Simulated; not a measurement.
# Two ways to exchange couplings in FeC₂N₂S₂

FeC₂N₂S₂, monoclinic, space group C2/m (No. 12), with a = 10.630 Å, b = 3.742 Å, c = 6.168 Å and β = 105.0°. Both sets of couplings belong to the same antiferromagnetic state, computed with PBEsol+U (a plane-wave cutoff of 420 eV and 4 × 8 × 6 k-points for the magnetic cell of 14 atoms), with U = 4.5 eV on Fe d. One comes from small turns of the moments, whose directions were held while everything else could respond; the other from the magnetic force theorem: the moments turn rigidly by small angles and nothing else responds. Energies follow E = −Σ J(ij) e(i)·e(j) with each pair counted twice, so J > 0 favours parallel moments.

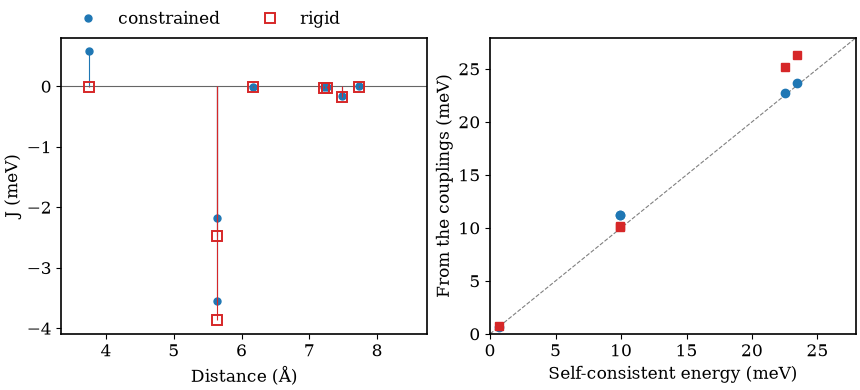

At 5.63 Å, where coupling is strongest, J is −2.87 meV with constrained and −3.17 meV with rigid moments (means over the pairs at this distance, which aren't all alike). The second plot sets the energies of five other collinear orders, as the couplings predict them, against self-consistent runs (all per magnetic atom and from this state). The constrained set is off by 1.35 meV at most, the rigid one by 2.93 meV, so for these orders the constrained couplings come closer on the whole. Rigid moments are the cheaper approximation; they can miss the size of a coupling and at times its sign. Whether the real crystal orders in this way isn't compared here.

Run times and hardware (PBEsol+U, spin-polarised, FeC2S2N2, cutoff 420 eV), all on 4 threads of Intel Xeon 6975P-C (Granite Rapids), shared host:

| run | atoms | k-mesh | runs | wall time |
| --- | --- | --- | --- | --- |
| SCF | 14 | 8×4×6 | 1 | 4.6 min |
| SCF | 14 | 8×8×8 | 1 | 2.5 min |
| SCF | 14 | 8×8×3 | 1 | 51 s |
| SCF | 14 | 8×4×5 | 1 | 48 s |
| SCF | 7 | 8×8×6 | 1 | 49 s |
| SCF, exchange couplings and bands, from a saved state | 14 | 4×8×6 | 2 | 2.6 to 13 min each |

Each time is that of one step. Some steps read the files of earlier runs, which need not all be listed here.
